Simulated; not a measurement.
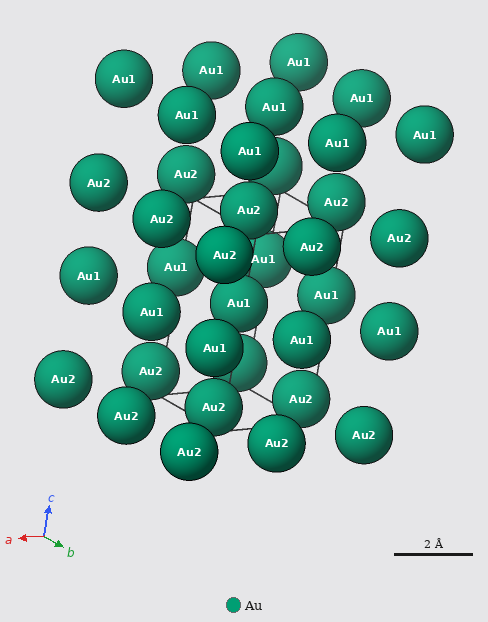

The structure (spheres-only view of the cell of the calculation, repeated 3 × 3 × 2, seen at an oblique angle; atoms are numbered from 1 in the order of the input).

Single-point calculation, with input and output: Au

- system: Au (2 atoms in the cell)
- method: DFT PBEsol, scalar-relativistic, plane waves, PAW, no spin polarisation

The structure derives from a Materials Project entry. Figures and captions count atoms from 1; the log counts them from 0 in places.

## Log
```
Engine: dft, aarch64-unknown-linux-gnu
Pseudopotentials: kind: paw
Pseudopotential: Au, paw, valence charge 19, recommended cutoff 420 eV (normal), Au.paw
Functional definition: PBEsol
  exchange = pbesol_x
  correlation = pbesol_c
Crystal: 2 atoms, lattice volume = 39.098 Å³
Basis set: ecut = 420 eV, 769 PW (Γ), exchange–correlation on 40×40×72 points (8 copies of the dense FFT grid, shifted against one another)
Bands: 23, of which v1, the nominal top of the filled ones, is band 19 counted from 1 (18 counted from 0)
Symmetry: 2 space group operations
Space group: P-1 (ITA 2), of the structure as read, at distance tolerance 3.4e-5 Å
k-points: 580 of 1152
Non-local potential: Au, projectors of the file, l = 0: 3, l = 1: 2, l = 2: 2, l = 3: 1
PAW form: soft (Blöchl's): semilocal exchange-correlation on the pseudo side does not see the compensation charge
PAW frozen core: Au, regenerated for the run's functional, and the local potential with it (the file was generated under x = pbe(κ = 0.804, μ = 0.2195149727645171), c = pbe(β = 0.06672455060314922))
PAW one-centre angular grid: Au, 590 points (default); XC on 64 Gauss nodes
Initial density: superposition of atomic densities (neutral atoms: chi_scale 0, normalization atom), corrected by the library's trained network
Initial wavefunctions: pseudopotential atomic-orbital guess
Functional: x = pbesol(κ = 0.804, μ = 0.12345679012345678), c = pbesol(β = 0.046)
SCF iter   1: F=—  HF=-26013.839235 eV  |F-HF|=—  |Δ(HF+E_count)|=         —  Δρ=6.19e-3  dr2=1.51e-2  ethr=1.77e-3  ⟨swp⟩=5.4  Hψ=51206  notcnv=0
preconditioner: auto → Kerker (q_TF=auto, 2.715 Å⁻¹)  [metal: Δε(μ)=0.012 eV  Ē_g=9.867 eV  σ=0.050 eV  W_gap=0.14  n_scr=12 (ndim 8)  ℏωp=27.9 eV  f_vac=0.007  D(μ)=0.65/eV (n_scr^D=2)]
SCF iter   2: F=—  HF=-26013.836955 eV  |F-HF|=—  |Δ(HF+E_count)|=   2.28e-3  Δρ=2.69e-3  dr2=2.64e-3  ethr=3.96e-5  ⟨swp⟩=2.4  Hψ=24468  notcnv=0
SCF iter   3: F=—  HF=-26013.836359 eV  |F-HF|=—  |Δ(HF+E_count)|=   5.97e-4  Δρ=7.31e-4  dr2=1.55e-4  ethr=6.96e-6  ⟨swp⟩=2.0  Hψ=17886  notcnv=0
SCF iter   4: F=—  HF=-26013.836384 eV  |F-HF|=—  |Δ(HF+E_count)|=   2.49e-5  Δρ=1.68e-4  dr2=1.26e-5  ethr=4.07e-7  ⟨swp⟩=2.5  Hψ=24698  notcnv=0
SCF iter   5: F=—  HF=-26013.836380 eV  |F-HF|=—  |Δ(HF+E_count)|=   3.53e-6  Δρ=5.53e-5  dr2=1.90e-6  ethr=3.32e-8  ⟨swp⟩=2.2  Hψ=19622  notcnv=0
SCF iter   6: F=—  HF=-26013.836380 eV  |F-HF|=—  |Δ(HF+E_count)|=   8.58e-8  Δρ=1.39e-5  dr2=1.08e-7  ethr=5.01e-9  ⟨swp⟩=2.0  Hψ=18722  notcnv=0
SCF iter   7: F=-26013.836380 eV  HF=-26013.836380 eV  |F-HF|=1.54e-9  |Δ(HF+E_count)|=   6.71e-9  Δρ=2.39e-6  dr2=3.55e-9  ethr=2.63e-10  ⟨swp⟩=4.7  Hψ=45315  notcnv=0
SCF 1 converged in 7 iterations: F = -26013.836380 eV  dr2 = 3.55e-9
  greatest PAW one-centre occupation: 1.001 electrons in one spin orbital (limit 2), on the Au atom at site 1 (counted from 0), in its partial waves of l = 0
```

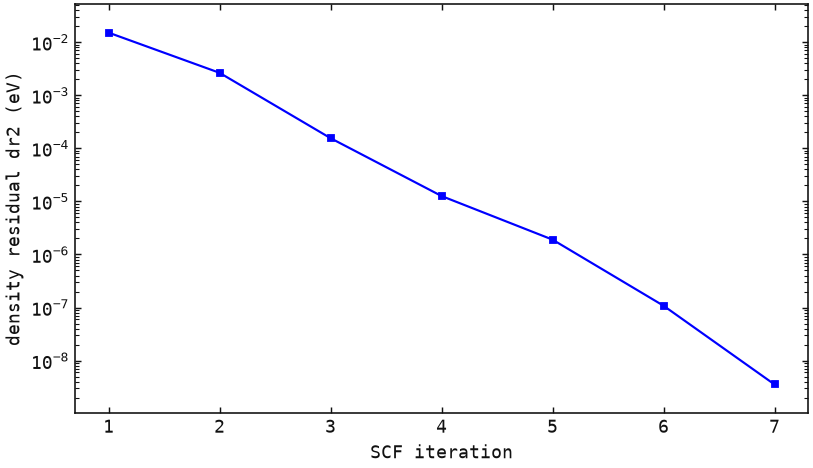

Convergence of the self-consistent field: density residual dr2 against the SCF iteration. The residual falls at every step.

```
SCF converged after 7 iterations
Free energy (F): -26013.836380 eV
Harris-Foulkes:  -26013.836380 eV  (|F-HF|=1.54e-9)
Internal energy: -26013.835533 eV  (E = F + TS)
E sigma→0 (E₀):  -26013.835956 eV
Entropy (-TS):   -0.000847 eV (-0.424 meV/atom)
Fermi energy:    16.757712 eV
--- Per-component energies (eV) ---
  E_band       = -539.793588
  E_kinetic    = 1207.119768
  E_local      = -3974.707160  (includes V_loc(G=0)·N_el)
  E_nonlocal   = 155.195103
  E_hartree    = 1673.650076
  E_xc         = -451.536310
  E_vxc        = -547.019944  (∫ρ·V_xc dr)
  E_paw        = -19131.538023  (= ΣΔE_a)
  E_vpaw       = -727.684646  (= ΣTr[D̂ρ^β])
  E_aug_tail   = 0.002764  (compensation charges beyond the density's cutoff)
  E_ewald      = -5492.640711
  E_core_change = 0.618958  (= ΣΔE_core)
  E_smearing   = -0.000847  (= −TS)
  E_closure    = 0.000000  (closes the sum)
  Σ components = -26013.836380   (vs F -26013.836380, Δ=0.00e0)
--- Forces (eV/Å), atoms counted from 1 ---
  atom   1  Au    -0.02719057    -0.02127876    -0.11405690
  atom   2  Au     0.02719057     0.02127876     0.11405690
  max |Σ_I F_I| component: 0.00e0 eV/Å
--- Stress (GPa, compression-positive) ---
       -8.397954       0.138939       0.696360
        0.138939      -8.593878       0.535712
        0.696360       0.535712      -6.899472
  P = ⅓ Tr σ = -7.9638 GPa (-79.638 kbar)
--- Band table (eV; the first three rows and the last of 580) ---
  k-point 0: bands = ["-88.2379", "-88.2286", "-39.7338", "-39.5631", "-39.5611", "-39.5507", "-39.5479", "-39.5391", "8.2179", "10.7289", "11.0570", "11.5795", "12.1402", "13.9000", "13.9218", "14.4595", "14.5272", "14.7668", "15.1476", "16.6937", "19.4466", "30.6792", "30.8134"]
  k-point 1: bands = ["-88.2375", "-88.2290", "-39.7268", "-39.5648", "-39.5632", "-39.5535", "-39.5463", "-39.5413", "8.3313", "10.6732", "11.0286", "11.6152", "12.1805", "13.7499", "13.7780", "14.6299", "14.6587", "14.7770", "15.1411", "15.8820", "20.5040", "30.2820", "30.3752"]
  k-point 2: bands = ["-88.2365", "-88.2300", "-39.7069", "-39.5736", "-39.5679", "-39.5642", "-39.5432", "-39.5404", "8.6526", "10.5370", "10.9723", "11.6892", "12.2142", "13.5182", "13.5554", "14.6206", "14.7875", "14.8997", "14.9697", "15.1331", "22.4407", "29.6796", "29.7619"]
  k-point 579: bands = ["-88.2238", "-88.2196", "-39.7185", "-39.7085", "-39.6869", "-39.6813", "-39.6420", "-39.5591", "10.9194", "11.2396", "11.3959", "11.9981", "12.9753", "13.0361", "14.4382", "15.1297", "15.9399", "15.9769", "19.7419", "21.9580", "22.2805", "23.3145", "23.8577"]
--- Bader charges: 2 sites ---
  site symbol  charge [e]  shift [e]
     0     Au      0.0000     0.0000
     1     Au      0.0000     0.0000
  estimated error of the sums over rays = 7.5e-5 e
```

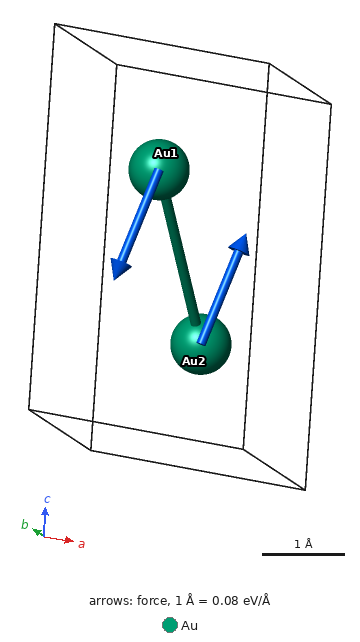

Forces on the atoms as blue arrows (ball-and-stick view of the cell of the calculation, seen slightly off an axis; atoms are numbered from 1 in the order of the input). The largest act on Au1, Au2 (0.12 eV/Å). The geometry is not a stationary point of this energy.

The run was set up as follows.

## Input file
```yaml
crystal:
  lattice:
    - [2.8154890579, 0.0, 0.0]
    - [-0.0129553469, 2.8201795887, 0.0]
    - [-1.1378916452, -1.1854109603, 4.9240140333]
  atoms:
    - { symbol: Au, position: [0.327138, 0.334038, 0.725945] }
    - { symbol: Au, position: [0.672862, 0.665962, 0.274055] }
basis:
  ecutwfc: 420
  fft_grid_basis: typed
kpoints:
  mp_grid: { grid: [12, 12, 8] }
hamiltonian:
  xc: pbesol
  pseudopotentials: { kind: paw }
scf:
  occupations: { method: gaussian, width: 0.05 }
output:
  forces: true
  stress: true
  eigenvalues: true
  bader: true
  write_density: true
  volumetric_format: npy
```

Command:
```bash
dft run input.yaml --threads 1 --pin off --max-ram 2560MiB --backend cpu --events-out ev --progress --plain --runs-dir out
```

## Summary

| quantity | value |
| --- | --- |
| outcome | converged |
| space group (tolerance 0.01 Å) | P-1 (2) |
| electrons treated | 38 |
| free energy | −26013.8364 eV |
| Fermi energy | 16.758 eV |
| gap on the k-point mesh | none (metallic) |
| pressure | −7.96 GPa |
| largest force (length of the vector) | 0.119 eV/Å |
| hardware | 1 thread of Arm Neoverse V2, 112 GiB of memory available, shared host |
| wall time | 32 s |
| peak memory | 0.59 GiB |

## Remarks

Spin–orbit coupling is left out, which matters for Au. The cell is under a tension of 8.0 GPa at this level, so it is not at its equilibrium volume.
